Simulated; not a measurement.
# Structure of CuRh₂Se₄

CuRh₂Se₄, cubic, space group Fd3̄m (No. 227), with a = 10.130 Å. The picture shows the structure after relaxing cell and atoms with LDA.

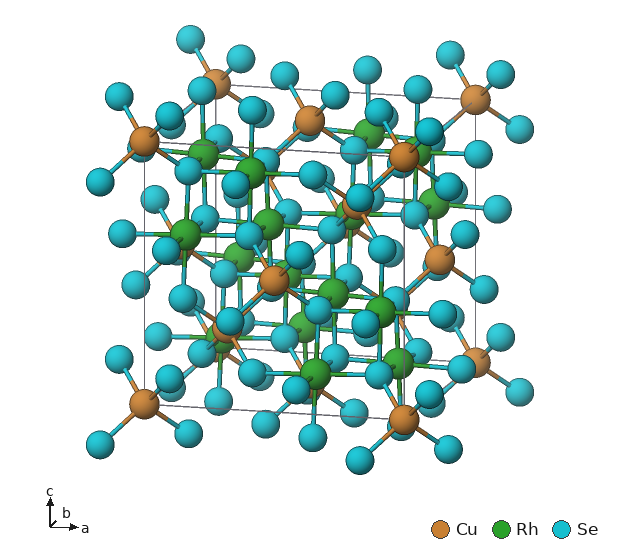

Thin lines mark the conventional cell. Atoms beyond the cell are drawn where they complete the neighbours of those inside.

Around each Cu lie four Se, at the corners of a regular tetrahedron, 2.35 Å away. Around each Rh lie six Se, at the corners of an octahedron, 2.45 Å away. No two CuSe₄ tetrahedra have an atom in common. The RhSe₆ octahedra share edges with one another. Each Se is bound to one Cu and three Rh. Taken together, the bonds run through the whole crystal in three dimensions.

The conventional cell holds 8 formula units in 1039.7 Å³, which makes a density of 7.48 g/cm³.

The run (cell relaxation, LDA, CuRh2Se4, 14 atoms, k-mesh 6×6×6, cutoff 420 eV) took 45 s on 4 threads of Intel Xeon Platinum 8488C (Sapphire Rapids), shared host.
